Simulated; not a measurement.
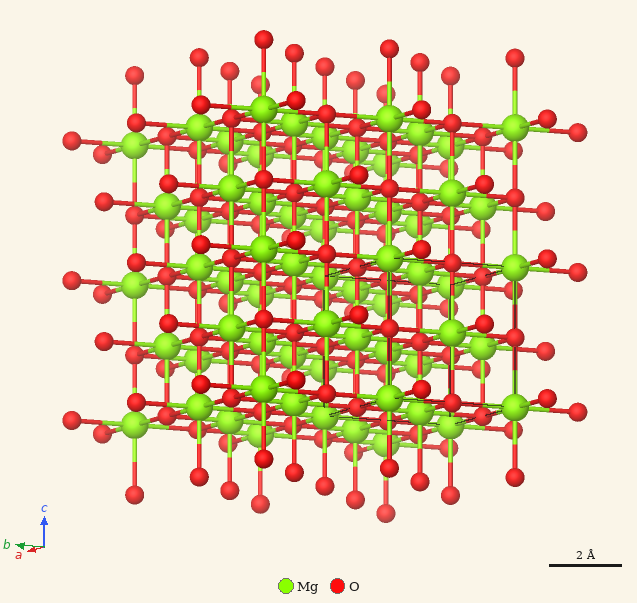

The image is a ball-and-stick drawing of a crystal, viewed from a general direction. Shown are 2×2×2 repeats of the conventional unit cell, one of them outlined in solid lines. A few atoms beyond the faces are included.

MgO, space group Fm-3m (No. 225), a = 3.94 Å, b = 3.94 Å, c = 3.94 Å, α = 90.00°, β = 90.00°, γ = 90.00°.

Theory: DFT LDA, scalar-relativistic, plane waves, PAW. Numerical settings: an energy cutoff of 420 eV, k-points about 0.26 Å⁻¹ apart, no spin polarisation.

Q: Predict the gap.

A: An insulator at this level, with a gap of 6.89 eV on the k-mesh (the true edges may lie between mesh points, so the gap can be somewhat smaller).

Provenance: a measured structure from the Crystallography Open Database. It was relaxed with DFT LDA, scalar-relativistic, plane waves, PAW under a constraint or pressure on the cell, so some stress remains.

At this level of theory the cell isn't at rest (compressed, at 40 GPa), so its distances can differ from those at equilibrium, the more so the softer the solid.

The LDA cell relaxation behind this (2 atoms in its input) took 2.5 s of wall time on one thread of AMD EPYC 9R45 (Zen 5), with a peak memory of 0.33 GiB. Command: `dft run input.yaml --threads 1 --pin off --max-ram 3072MiB --backend cpu --events-out ev --progress --plain --runs-dir out`. The host was shared, and the program was a development build.
